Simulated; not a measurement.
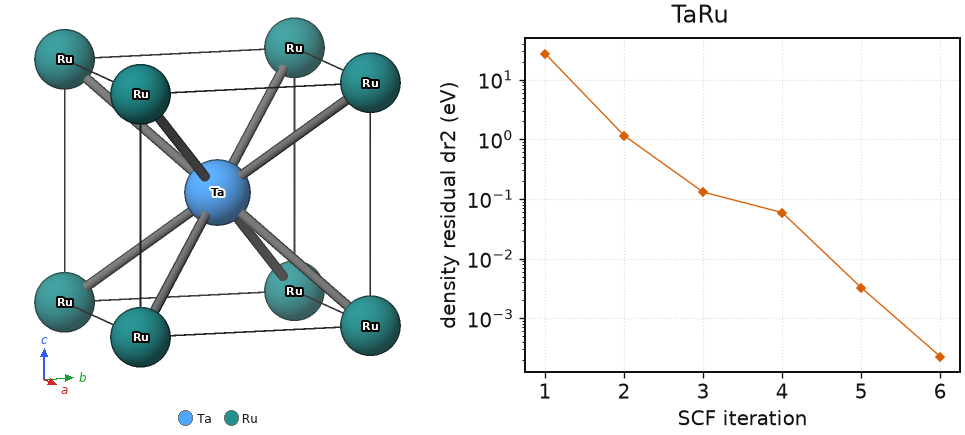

Beside the plot: the structure in its conventional cell.

The plot shows the SCF iterations of a calculation: density residual dr2.

TaRu (2 atoms in the cell), run with an electronic-structure code.

```
crystal:
  lattice:
    - [3.139195, 0.0, 0.0]
    - [0.0, 3.139195, 0.0]
    - [0.0, 0.0, 3.187]
  atoms:
    - { symbol: Ta, position: [0.5, 0.5, 0.5] }
    - { symbol: Ru, position: [0.0, 0.0, 0.0] }
basis:
  ecutwfc: 500
kpoints:
  mp_grid: { grid: [16, 16, 16] }
hamiltonian:
  xc: r2scan
  pseudopotentials: { kind: paw_fr }
scf:
  occupations: { method: gaussian, width: 0.15 }
output:
  forces: true
  eigenvalues: true
  stress: true
magnetization:
  noncollinear: true
  spin_orbit: true
```

Command:
```bash
dft run input.yaml --threads 1 --pin off --max-ram 2560MiB --backend cpu --events-out ev --progress --plain --runs-dir out
```

**Was self-consistency reached?**

It was still iterating, at step 6, when the time limit ended it. The residual is still falling at the last step (down to 2.3 × 10⁻⁴).

**What is the residual at the start and at the end?**

It starts near 30 and ends near 2 × 10⁻⁴ eV.

Cost: the run behind this (2 atoms in its input) was stopped at its time limit after 92 s of wall time on one thread of Arm Neoverse V2, with a peak memory of 1.1 GiB. The host was shared with other jobs. The program was a development build.
